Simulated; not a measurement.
Geometry relaxation of BaN2 (part 1 of 2)

The run: geometry relaxation of BaN2 (6 atoms in the cell). Method and program: DFT PBEsol, scalar-relativistic, plane waves, PAW, no spin polarisation.

The structure derives from an entry of the Crystallography Open Database. It belongs to a series of runs on one base structure; here: relaxed at 30 GPa.

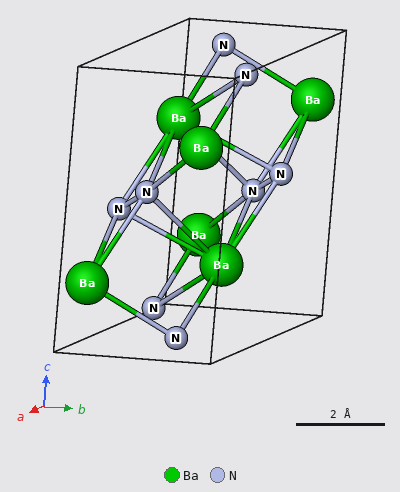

The starting structure (ball-and-stick view of the cell 2 times as large as that of the calculation, set on its symmetry axes, seen slightly off an axis). An atom can appear more than once, as a periodic image. Near neighbours in the periodic cell (some may lie outside the picture): Ba has 10 N at 2.45 to 2.72 Å; N has 5 Ba at 2.45 to 2.72 Å and 1 N at 1.19 Å.

## Input
```yaml
crystal:
  lattice:
    - [3.3155482529, -1.9486694859, 0.0670577063]
    - [3.3155482529, 1.9486694859, 0.0670577063]
    - [-1.5869073474, 0.0, 6.3764093683]
  atoms:
    - { symbol: Ba, position: [0.8241550632, 0.1758449368, 0.25] }
    - { symbol: Ba, position: [0.1758449368, 0.8241550632, 0.75] }
    - { symbol: "N", position: [0.1661089313, 0.4319279264, 0.0423370402] }
    - { symbol: "N", position: [0.5680720736, 0.8338910687, 0.4576629598] }
    - { symbol: "N", position: [0.8338910687, 0.5680720736, 0.9576629598] }
    - { symbol: "N", position: [0.4319279264, 0.1661089313, 0.5423370402] }
basis:
  ecutwfc: 420
kpoints:
  mp_grid: { grid: [10, 10, 6] }
hamiltonian:
  xc: pbesol
scf:
  occupations: { method: gaussian, width: 0.1 }
output:
  forces: true
  stress: true
  eigenvalues: true
  write_density: true
  write_potential: true
  elf: true
  volumetric_format: npy
relax:
  adjacent_minimum: "off"
  f_tol: 0.008
  max_steps: 50
  cell: { stress_tol: 0.08, p_target: 30.0 }
```

Hardware: 1 thread of Arm Neoverse V1, 24 GiB of memory available, shared host.

Run as:
```bash
dft run input.yaml --threads 1 --pin off --max-ram 2560MiB --backend cpu --events-out ev --progress --plain --runs-dir out
```

## Output
```
Engine: dft, aarch64-unknown-linux-gnu
Pseudopotentials: kind: paw
Pseudopotential: Ba, paw, valence charge 10, recommended cutoff 420 eV (normal), Ba.paw
Pseudopotential: N, paw, valence charge 5, recommended cutoff 420 eV (normal), N.paw
Functional definition: PBEsol
  exchange = pbesol_x
  correlation = pbesol_c
Crystal: 6 atoms, lattice volume = 82.810 Å³
Basis set: ecut = 420 eV, 1633 PW (Γ), exchange–correlation on 54×54×90 points (8 copies of the dense FFT grid, shifted against one another)
Bands: 26, of which v1, the nominal top of the filled ones, is band 20 counted from 1 (19 counted from 0)
Symmetry: 4 space group operations
Space group: C2/c (ITA 15), of the structure as read, at distance tolerance 4.4e-5 Å
k-points: 172 of 600
Non-local potential: Ba, projectors of the file, l = 0: 3, l = 1: 2, l = 2: 2, l = 3: 2
Non-local potential: N, projectors of the file, l = 0: 2, l = 1: 2, l = 2: 1
PAW form: soft (Blöchl's): semilocal exchange-correlation on the pseudo side does not see the compensation charge
PAW frozen core: Ba, regenerated for the run's functional, and the local potential with it (the file was generated under x = pbe(κ = 0.804, μ = 0.2195149727645171), c = pbe(β = 0.06672455060314922))
PAW frozen core: N, regenerated for the run's functional, and the local potential with it (the file was generated under x = pbe(κ = 0.804, μ = 0.2195149727645171), c = pbe(β = 0.06672455060314922))
PAW one-centre angular grid: Ba, 194 points (default); XC on 64 Gauss nodes
PAW one-centre angular grid: N, 110 points (default); XC on 64 Gauss nodes
Initial density: superposition of atomic densities (neutral atoms: chi_scale 0, normalization atom), corrected by the library's trained network
Initial wavefunctions: pseudopotential atomic-orbital guess
Functional: x = pbesol(κ = 0.804, μ = 0.12345679012345678), c = pbesol(β = 0.046)
SCF iter   1: F=—  HF=-13241.548872 eV  |F-HF|=—  |Δ(HF+E_count)|=         —  Δρ=1.37e-2  dr2=1.46e-1  ethr=1.77e-3  ⟨swp⟩=7.7  Hψ=25519  notcnv=0
preconditioner: auto → Kerker (q_TF=auto, 2.417 Å⁻¹)  [metal: Δε(μ)=0.008 eV  Ē_g=13.393 eV  σ=0.100 eV  W_gap=0.05  n_scr=22 (ndim 8)  ℏωp=24.5 eV  f_vac=0.000  D(μ)=1.96/eV (n_scr^D=16)]
SCF iter   2: F=—  HF=-13241.516462 eV  |F-HF|=—  |Δ(HF+E_count)|=   3.24e-2  Δρ=5.87e-3  dr2=3.04e-2  ethr=3.64e-4  ⟨swp⟩=2.7  Hψ=7772  notcnv=0  defer=182
SCF iter   3: F=—  HF=-13241.509486 eV  |F-HF|=—  |Δ(HF+E_count)|=   6.98e-3  Δρ=1.29e-3  dr2=1.40e-3  ethr=7.60e-5  ⟨swp⟩=2.0  Hψ=6197  notcnv=0  defer=182
SCF iter   4: F=—  HF=-13241.509343 eV  |F-HF|=—  |Δ(HF+E_count)|=   1.43e-4  Δρ=2.57e-4  dr2=5.75e-5  ethr=3.49e-6  ⟨swp⟩=2.0  Hψ=7643  notcnv=0  defer=182
SCF iter   5: F=—  HF=-13241.509350 eV  |F-HF|=—  |Δ(HF+E_count)|=   6.78e-6  Δρ=6.05e-5  dr2=3.61e-6  ethr=1.44e-7  ⟨swp⟩=2.1  Hψ=6200  notcnv=0  defer=186
SCF iter   6: F=—  HF=-13241.509349 eV  |F-HF|=—  |Δ(HF+E_count)|=   3.04e-7  Δρ=1.38e-5  dr2=1.83e-7  ethr=9.03e-9  ⟨swp⟩=2.2  Hψ=6892  notcnv=0  defer=187
SCF iter   7: F=-13241.509349 eV  HF=-13241.509349 eV  |F-HF|=8.37e-11  |Δ(HF+E_count)|=   8.03e-9  Δρ=2.56e-6  dr2=6.14e-9  ethr=2.50e-10  ⟨swp⟩=13.4  Hψ=35862  notcnv=0
SCF 1 converged in 7 iterations: F = -13241.509349 eV  dr2 = 6.14e-9
  greatest PAW one-centre occupation: 0.955 electrons in one spin orbital (limit 2), on the Ba atom at site 1 (counted from 0), in its partial waves of l = 0
relax step   1: F+E_penalty+E_count = -13241.50934929 eV  Δ(F+E_penalty+E_count) = +0.000e0 eV  max|allowed force component| = 1.600e0 eV/Å  Δτ_max = 0.0000 Å  P = +30.255 GPa  Ω = 82.810 Å³  (7 SCF iters, dr2 threshold 1.00e-7 eV, accepted)
Crystal: 6 atoms, lattice volume = 76.472 Å³
Basis set: ecut = 420 eV, 1509 PW (Γ), exchange–correlation on 54×54×90 points (8 copies of the dense FFT grid, shifted against one another)
Initial density: handed on by an earlier stage of this run
Initial wavefunctions: those handed on with the density
iter 1 solved again at ethr=1.47e-4 eV; its pass at ethr=3.10e-3 eV (dr2=5.89e-2 eV) is discarded
SCF iter   1: F=—  HF=-13240.283513 eV  |F-HF|=—  |Δ(HF+E_count)|=         —  Δρ=9.81e-3  dr2=5.97e-2  ethr=1.47e-4  ⟨swp⟩=1.6  Hψ=30669  notcnv=0
preconditioner: auto → Kerker (q_TF=auto, 2.449 Å⁻¹)  [metal: Δε(μ)=0.015 eV  Ē_g=13.491 eV  σ=0.100 eV  W_gap=0.09  n_scr=22 (ndim 8)  ℏωp=25.5 eV  f_vac=0.000  D(μ)=2.67/eV (n_scr^D=22)]
SCF iter   2: F=—  HF=-13240.273114 eV  |F-HF|=—  |Δ(HF+E_count)|=   1.04e-2  Δρ=5.55e-3  dr2=2.49e-2  ethr=1.47e-4  ⟨swp⟩=1.0  Hψ=4472  notcnv=0
SCF iter   3: F=—  HF=-13240.266233 eV  |F-HF|=—  |Δ(HF+E_count)|=   6.88e-3  Δρ=1.14e-3  dr2=4.89e-4  ethr=6.22e-5  ⟨swp⟩=2.0  Hψ=7317  notcnv=0
SCF iter   4: F=—  HF=-13240.266319 eV  |F-HF|=—  |Δ(HF+E_count)|=   8.53e-5  Δρ=2.72e-4  dr2=7.97e-5  ethr=1.22e-6  ⟨swp⟩=2.3  Hψ=7008  notcnv=0
SCF iter   5: F=—  HF=-13240.266303 eV  |F-HF|=—  |Δ(HF+E_count)|=   1.59e-5  Δρ=6.04e-5  dr2=3.69e-6  ethr=1.99e-7  ⟨swp⟩=2.2  Hψ=7247  notcnv=0
SCF iter   6: F=-13240.266303 eV  HF=-13240.266303 eV  |F-HF|=3.67e-8  |Δ(HF+E_count)|=   6.95e-8  Δρ=1.70e-5  dr2=2.09e-7  ethr=1.50e-9  ⟨swp⟩=13.7  Hψ=45915  notcnv=0
SCF 2 converged in 6 iterations: F = -13240.266303 eV  dr2 = 2.09e-7
[... from here on the iterations of each SCF are left out, up to the last one ...]
  Residual-converged pass: ⟨swp⟩=1.1  Hψ=5181  notcnv=0  max |occ|·‖R‖ = 7.1e-9 eV (tolerance 1.0e-8 eV)  dr2=2.09e-7  dr2_onsite=6.27e-9  max |Δocc| = 1.0e-10
relax step   2: F+E_penalty+E_count = -13240.26630282 eV  Δ(F+E_penalty+E_count) = +1.243e0 eV  max|allowed force component| = 6.188e-1 eV/Å  Δτ_max = 0.1156 Å  P = +42.288 GPa  Ω = 76.472 Å³  energy of the carried Pulay correction = +1.880e-2 eV  (6 SCF iters, dr2 threshold 6.00e-7 eV, rejected (line search))
Crystal: 6 atoms, lattice volume = 81.156 Å³
Basis set: ecut = 420 eV, 1583 PW (Γ), exchange–correlation on 54×54×90 points (8 copies of the dense FFT grid, shifted against one another)
preconditioner: auto → Kerker (q_TF=auto, 2.425 Å⁻¹)  [metal: Δε(μ)=0.003 eV  Ē_g=13.339 eV  σ=0.100 eV  W_gap=0.02  n_scr=22 (ndim 8)  ℏωp=24.7 eV  f_vac=0.000  D(μ)=2.51/eV (n_scr^D=22)]
SCF 3 converged in 9 iterations: F = -13241.307136 eV  dr2 = 7.68e-12
relax step   3: F+E_penalty+E_count = -13241.30713573 eV  Δ(F+E_penalty+E_count) = +2.022e-1 eV  max|allowed force component| = 2.173e-1 eV/Å  Δτ_max = 0.0479 Å  P = +30.423 GPa  Ω = 81.156 Å³  energy of the carried Pulay correction = +4.764e-3 eV  (9 SCF iters, accepted)
Crystal: 6 atoms, lattice volume = 80.457 Å³
preconditioner: auto → Kerker (q_TF=auto, 2.428 Å⁻¹)  [metal: Δε(μ)=0.004 eV  Ē_g=13.322 eV  σ=0.100 eV  W_gap=0.02  n_scr=22 (ndim 8)  ℏωp=24.8 eV  f_vac=0.000  D(μ)=2.65/eV (n_scr^D=22)]
SCF 4 converged in 6 iterations: F = -13241.203312 eV  dr2 = 6.78e-8
  Residual-converged pass: ⟨swp⟩=1.0  Hψ=5165  notcnv=0  max |occ|·‖R‖ = 7.1e-9 eV (tolerance 1.0e-8 eV)  dr2=6.78e-8  dr2_onsite=1.08e-9  max |Δocc| = 4.4e-11
relax step   4: F+E_penalty+E_count = -13241.20331211 eV  Δ(F+E_penalty+E_count) = +1.038e-1 eV  max|allowed force component| = 8.980e-2 eV/Å  Δτ_max = 0.0253 Å  P = +30.513 GPa  Ω = 80.457 Å³  energy of the carried Pulay correction = +6.806e-3 eV  (6 SCF iters, dr2 threshold 6.00e-7 eV, accepted)
Crystal: 6 atoms, lattice volume = 79.578 Å³
Basis set: ecut = 420 eV, 1565 PW (Γ), exchange–correlation on 54×54×90 points (8 copies of the dense FFT grid, shifted against one another)
preconditioner: auto → Kerker (q_TF=auto, 2.433 Å⁻¹)  [metal: Δε(μ)=0.027 eV  Ē_g=13.289 eV  σ=0.100 eV  W_gap=0.15  n_scr=22 (ndim 8)  ℏωp=25.0 eV  f_vac=0.000  D(μ)=2.62/eV (n_scr^D=22)]
SCF 5 converged in 7 iterations: F = -13241.068021 eV  dr2 = 5.15e-8
relax step   5: F+E_penalty+E_count = -13241.06802130 eV  Δ(F+E_penalty+E_count) = +1.353e-1 eV  max|allowed force component| = 1.438e-1 eV/Å  Δτ_max = 0.0350 Å  P = +30.278 GPa  Ω = 79.578 Å³  energy of the carried Pulay correction = +9.402e-3 eV  (7 SCF iters, dr2 threshold 6.00e-7 eV, accepted)
Crystal: 6 atoms, lattice volume = 78.553 Å³
Basis set: ecut = 420 eV, 1557 PW (Γ), exchange–correlation on 54×54×90 points (8 copies of the dense FFT grid, shifted against one another)
preconditioner: auto → Kerker (q_TF=auto, 2.438 Å⁻¹)  [metal: Δε(μ)=0.009 eV  Ē_g=13.238 eV  σ=0.100 eV  W_gap=0.05  n_scr=22 (ndim 8)  ℏωp=25.1 eV  f_vac=0.000  D(μ)=1.73/eV (n_scr^D=8)]
SCF 6 converged in 7 iterations: F = -13240.878352 eV  dr2 = 1.44e-7
  Residual-converged pass: ⟨swp⟩=1.1  Hψ=5169  notcnv=0  max |occ|·‖R‖ = 7.1e-9 eV (tolerance 1.0e-8 eV)  dr2=1.44e-7  dr2_onsite=5.60e-9  max |Δocc| = 1.8e-11
relax step   6: F+E_penalty+E_count = -13240.87835163 eV  Δ(F+E_penalty+E_count) = +1.897e-1 eV  max|allowed force component| = 8.810e-2 eV/Å  Δτ_max = 0.0354 Å  P = +30.191 GPa  Ω = 78.553 Å³  energy of the carried Pulay correction = +1.246e-2 eV  (7 SCF iters, dr2 threshold 6.00e-7 eV, rejected (line search))
Crystal: 6 atoms, lattice volume = 79.506 Å³
Basis set: ecut = 420 eV, 1559 PW (Γ), exchange–correlation on 54×54×90 points (8 copies of the dense FFT grid, shifted against one another)
preconditioner: auto → Kerker (q_TF=auto, 2.433 Å⁻¹)  [metal: Δε(μ)=0.021 eV  Ē_g=13.267 eV  σ=0.100 eV  W_gap=0.12  n_scr=22 (ndim 8)  ℏωp=25.0 eV  f_vac=0.000  D(μ)=2.00/eV (n_scr^D=12)]
SCF 7 converged in 9 iterations: F = -13241.070729 eV  dr2 = 3.24e-11
relax step   7: F+E_penalty+E_count = -13241.07072854 eV  Δ(F+E_penalty+E_count) = -2.707e-3 eV  max|allowed force component| = 1.544e-1 eV/Å  Δτ_max = 0.0141 Å  P = +29.591 GPa  Ω = 79.506 Å³  energy of the carried Pulay correction = +9.615e-3 eV  (9 SCF iters, accepted)
Crystal: 6 atoms, lattice volume = 79.298 Å³
preconditioner: auto → Kerker (q_TF=auto, 2.434 Å⁻¹)  [metal: Δε(μ)=0.014 eV  Ē_g=13.263 eV  σ=0.100 eV  W_gap=0.08  n_scr=22 (ndim 8)  ℏωp=25.0 eV  f_vac=0.000  D(μ)=1.74/eV (n_scr^D=8)]
SCF 8 converged in 6 iterations: F = -13241.035563 eV  dr2 = 2.20e-8
  Residual-converged pass: ⟨swp⟩=1.0  Hψ=5165  notcnv=0  max |occ|·‖R‖ = 7.1e-9 eV (tolerance 1.0e-8 eV)  dr2=2.20e-8  dr2_onsite=1.29e-9  max |Δocc| = 2.5e-11
relax step   8: F+E_penalty+E_count = -13241.03556315 eV  Δ(F+E_penalty+E_count) = +3.517e-2 eV  max|allowed force component| = 1.874e-2 eV/Å  Δτ_max = 0.0037 Å  P = +29.986 GPa  Ω = 79.298 Å³  energy of the carried Pulay correction = +1.023e-2 eV  (6 SCF iters, dr2 threshold 6.00e-7 eV, accepted)
Crystal: 6 atoms, lattice volume = 79.337 Å³
Basis set: ecut = 420 eV, 1561 PW (Γ), exchange–correlation on 54×54×90 points (8 copies of the dense FFT grid, shifted against one another)
preconditioner: auto → Kerker (q_TF=auto, 2.434 Å⁻¹)  [metal: Δε(μ)=0.009 eV  Ē_g=13.267 eV  σ=0.100 eV  W_gap=0.05  n_scr=22 (ndim 8)  ℏωp=25.0 eV  f_vac=0.000  D(μ)=1.77/eV (n_scr^D=8)]
SCF 9 converged in 6 iterations: F = -13241.043032 eV  dr2 = 7.98e-10
relax step   9: F+E_penalty+E_count = -13241.04303239 eV  Δ(F+E_penalty+E_count) = -7.469e-3 eV  max|allowed force component| = 3.171e-2 eV/Å  Δτ_max = 0.0063 Å  P = +30.020 GPa  Ω = 79.337 Å³  energy of the carried Pulay correction = +1.012e-2 eV  (6 SCF iters, dr2 threshold 1.13e-7 eV, accepted)
Crystal: 6 atoms, lattice volume = 79.351 Å³
preconditioner: auto → Kerker (q_TF=auto, 2.434 Å⁻¹)  [metal: Δε(μ)=0.010 eV  Ē_g=13.267 eV  σ=0.100 eV  W_gap=0.06  n_scr=22 (ndim 8)  ℏωp=25.0 eV  f_vac=0.000  D(μ)=1.78/eV (n_scr^D=8)]
SCF 10 converged in 6 iterations: F = -13241.045593 eV  dr2 = 8.01e-11
relax step  10: F+E_penalty+E_count = -13241.04559346 eV  Δ(F+E_penalty+E_count) = -2.561e-3 eV  max|allowed force component| = 2.267e-3 eV/Å  Δτ_max = 0.0032 Å  P = +29.986 GPa  Ω = 79.351 Å³  energy of the carried Pulay correction = +1.008e-2 eV  (6 SCF iters, accepted)
Initial wavefunctions: pseudopotential atomic-orbital guess (no wavefunctions were taken with the density)
SCF 11 converged in 6 iterations: F = -13241.059022 eV  dr2 = 1.66e-11
relax step  11: F+E_penalty+E_count = -13241.05902151 eV  Δ(F+E_penalty+E_count) = -1.343e-2 eV  max|allowed force component| = 6.603e-3 eV/Å  Δτ_max = 0.0000 Å  P = +30.169 GPa  Ω = 79.351 Å³  stress off target by 8.41e-1 GPa  SCF on the basis re-selected at this cell (its energy is not comparable with the rows above)  (6 SCF iters)
basis re-selected at this cell: Δ(F+E_penalty+E_count) = -1.343e-2 eV, ΔP = +0.183 GPa vs the last step (what re-selecting the basis moved, of the pressure what is left beyond the Pulay correction that the steps carried, after the strain that the cell walked since its last selection, with what the two solves' SCF thresholds leave and, on support functions, any second-order correction that the steps lacked; it is no measure of the basis error at this ecutwfc). This SCF's stress stands 8.41e-1 GPa from its target on what of the cell is left free (relax.cell.stress_tol is 8.00e-2 GPa) and its largest allowed force component is 6.60e-3 eV/Å (relax.f_tol is 8.00e-3 eV/Å): not within both, so this SCF does not close the relaxation
Crystal: 6 atoms, lattice volume = 79.188 Å³
preconditioner: auto → Kerker (q_TF=auto, 2.435 Å⁻¹)  [metal: Δε(μ)=0.005 eV  Ē_g=13.245 eV  σ=0.100 eV  W_gap=0.03  n_scr=22 (ndim 8)  ℏωp=25.0 eV  f_vac=0.000  D(μ)=1.70/eV (n_scr^D=8)]
SCF 12 converged in 6 iterations: F = -13241.031187 eV  dr2 = 8.60e-9
relax step  12: F+E_penalty+E_count = -13241.03118742 eV  Δ(F+E_penalty+E_count) = +2.783e-2 eV  max|allowed force component| = 7.012e-2 eV/Å  Δτ_max = 0.0064 Å  P = +29.934 GPa  Ω = 79.188 Å³  energy of the carried Pulay correction = +3.560e-4 eV  (6 SCF iters, dr2 threshold 6.00e-7 eV, accepted)
Crystal: 6 atoms, lattice volume = 79.289 Å³
preconditioner: auto → Kerker (q_TF=auto, 2.434 Å⁻¹)  [metal: Δε(μ)=0.012 eV  Ē_g=13.258 eV  σ=0.100 eV  W_gap=0.07  n_scr=22 (ndim 8)  ℏωp=25.0 eV  f_vac=0.000  D(μ)=1.72/eV (n_scr^D=8)]
SCF 13 converged in 6 iterations: F = -13241.049897 eV  dr2 = 1.56e-10
relax step  13: F+E_penalty+E_count = -13241.04989653 eV  Δ(F+E_penalty+E_count) = -1.871e-2 eV  max|allowed force component| = 2.447e-2 eV/Å  Δτ_max = 0.0032 Å  P = +29.912 GPa  Ω = 79.289 Å³  energy of the carried Pulay correction = +7.176e-5 eV  (6 SCF iters, dr2 threshold 3.07e-7 eV, accepted)
Crystal: 6 atoms, lattice volume = 79.217 Å³
preconditioner: auto → Kerker (q_TF=auto, 2.435 Å⁻¹)  [metal: Δε(μ)=0.013 eV  Ē_g=13.256 eV  σ=0.100 eV  W_gap=0.07  n_scr=22 (ndim 8)  ℏωp=25.0 eV  f_vac=0.000  D(μ)=1.71/eV (n_scr^D=8)]
SCF 14 converged in 6 iterations: F = -13241.036767 eV  dr2 = 8.07e-11
relax step  14: F+E_penalty+E_count = -13241.03676680 eV  Δ(F+E_penalty+E_count) = +1.313e-2 eV  max|allowed force component| = 6.411e-3 eV/Å  Δτ_max = 0.0011 Å  P = +30.051 GPa  Ω = 79.217 Å³  energy of the carried Pulay correction = +2.862e-4 eV  (6 SCF iters, accepted)
preconditioner: auto → Kerker (q_TF=auto, 2.435 Å⁻¹)  [metal: Δε(μ)=0.012 eV  Ē_g=13.257 eV  σ=0.100 eV  W_gap=0.07  n_scr=22 (ndim 8)  ℏωp=25.0 eV  f_vac=0.000  D(μ)=1.71/eV (n_scr^D=8)]
SCF 15 converged in 7 iterations: F = -13241.036724 eV  dr2 = 1.54e-15
relax step  15: F+E_penalty+E_count = -13241.03672366 eV  Δ(F+E_penalty+E_count) = +4.314e-5 eV  max|allowed force component| = 6.570e-3 eV/Å  Δτ_max = 0.0000 Å  P = +30.048 GPa  Ω = 79.217 Å³  stress off target by 1.22e-1 GPa  SCF on the basis re-selected at this cell (its energy is not comparable with the rows above)  (7 SCF iters)
basis re-selected at this cell: Δ(F+E_penalty+E_count) = +4.314e-5 eV, ΔP = -0.004 GPa vs the last step (what re-selecting the basis moved, of the pressure what is left beyond the Pulay correction that the steps carried, after the strain that the cell walked since its last selection, with what the two solves' SCF thresholds leave and, on support functions, any second-order correction that the steps lacked; it is no measure of the basis error at this ecutwfc). This SCF's stress stands 1.22e-1 GPa from its target on what of the cell is left free (relax.cell.stress_tol is 8.00e-2 GPa) and its largest allowed force component is 6.57e-3 eV/Å (relax.f_tol is 8.00e-3 eV/Å): not within both, so this SCF does not close the relaxation
Crystal: 6 atoms, lattice volume = 79.212 Å³
preconditioner: auto → Kerker (q_TF=auto, 2.435 Å⁻¹)  [metal: Δε(μ)=0.012 eV  Ē_g=13.255 eV  σ=0.100 eV  W_gap=0.07  n_scr=22 (ndim 8)  ℏωp=25.0 eV  f_vac=0.000  D(μ)=1.71/eV (n_scr^D=8)]
SCF 16 converged in 6 iterations: F = -13241.035860 eV  dr2 = 1.65e-11
relax step  16: F+E_penalty+E_count = -13241.03586040 eV  Δ(F+E_penalty+E_count) = +8.633e-4 eV  max|allowed force component| = 1.839e-3 eV/Å  Δτ_max = 0.0008 Å  P = +30.001 GPa  Ω = 79.212 Å³  energy of the carried Pulay correction = +6.175e-6 eV  (6 SCF iters, accepted)
iter 1 solved again at ethr=1.03e-7 eV; its pass at ethr=3.10e-3 eV (dr2=4.14e-5 eV) is discarded
SCF iter   1: F=—  HF=-13241.035870 eV  |F-HF|=—  |Δ(HF+E_count)|=         —  Δρ=6.27e-6  dr2=1.97e-9  ethr=1.03e-7  ⟨swp⟩=3.0  Hψ=37735  notcnv=0
eigensolver tolerance schedule: the retry pair's looser diagonalisation over-reported the residual by 20994.98 of it (diagonalisation noise at 2.34 of the residual, at the tolerance the schedule requests for it); recorded, not acted on — ethr = c·dr2/N_el stays at c = 1.0e-1
SCF iter   2: F=—  HF=-13241.035868 eV  |F-HF|=—  |Δ(HF+E_count)|=   2.19e-6  Δρ=3.27e-6  dr2=5.31e-10  ethr=4.93e-12  ⟨swp⟩=3.4  Hψ=11520  notcnv=0
iter 3 did not close the SCF: its close was put off for the readings that it lacked (scf_convergence_deferred on its scf_iter line)
SCF iter   3: F=-13241.035868 eV  HF=-13241.035868 eV  |F-HF|=7.28e-12  |Δ(HF+E_count)|=   8.74e-9  Δρ=1.89e-7  dr2=7.69e-12  ethr=1.33e-12  ⟨swp⟩=2.0  Hψ=6223  notcnv=0
iter 4 did not close the SCF: its close was put off for the readings that it lacked (scf_convergence_deferred on its scf_iter line)
SCF iter   4: F=-13241.035868 eV  HF=-13241.035868 eV  |F-HF|=1.82e-12  |Δ(HF+E_count)|=  1.09e-11  Δρ=6.88e-8  dr2=1.69e-12  ethr=1.00e-12  ⟨swp⟩=1.0  Hψ=4472  notcnv=0
iter 5 did not close the SCF: its close was put off for the readings that it lacked (scf_convergence_deferred on its scf_iter line)
SCF iter   5: F=-13241.035868 eV  HF=-13241.035868 eV  |F-HF|=1.09e-11  |Δ(HF+E_count)|=  3.64e-12  Δρ=1.13e-8  dr2=7.92e-14  ethr=1.00e-12  ⟨swp⟩=1.0  Hψ=4472  notcnv=0
iter 6 did not close the SCF: its close was put off for the readings that it lacked (scf_convergence_deferred on its scf_iter line)
SCF iter   6: F=-13241.035868 eV  HF=-13241.035868 eV  |F-HF|=1.82e-12  |Δ(HF+E_count)|=    0.00e0  Δρ=5.66e-9  dr2=1.47e-14  ethr=1.00e-12  ⟨swp⟩=1.0  Hψ=4472  notcnv=0
SCF iter   7: F=-13241.035868 eV  HF=-13241.035868 eV  |F-HF|=1.82e-12  |Δ(HF+E_count)|=  1.82e-12  Δρ=2.29e-9  dr2=2.14e-15  ethr=1.00e-12  ⟨swp⟩=3.2  Hψ=15750  notcnv=0
SCF 17 converged in 7 iterations: F = -13241.035868 eV  dr2 = 2.14e-15
relax step  17: F+E_penalty+E_count = -13241.03586810 eV  Δ(F+E_penalty+E_count) = -7.703e-6 eV  max|allowed force component| = 1.802e-3 eV/Å  Δτ_max = 0.0000 Å  P = +30.001 GPa  Ω = 79.212 Å³  stress off target by 1.71e-2 GPa  SCF on the basis re-selected at this cell (its energy is not comparable with the rows above)  (7 SCF iters)
```

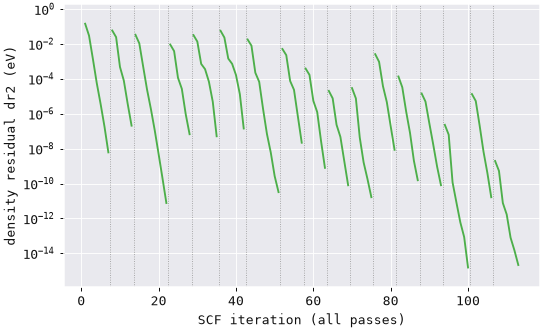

Convergence of the self-consistent field: density residual dr2 against the SCF iteration. The dotted lines part the SCF passes of the relaxation: geometry steps, rejected trials and re-solves on a re-selected basis. The 17 passes take 6 to 9 iterations each, 113 in all.

Timing: the run behind this (6 atoms in its input) took 7.5 min of wall time on one thread of Arm Neoverse V1. The machine was shared, so the time is rough. The program was a development build.
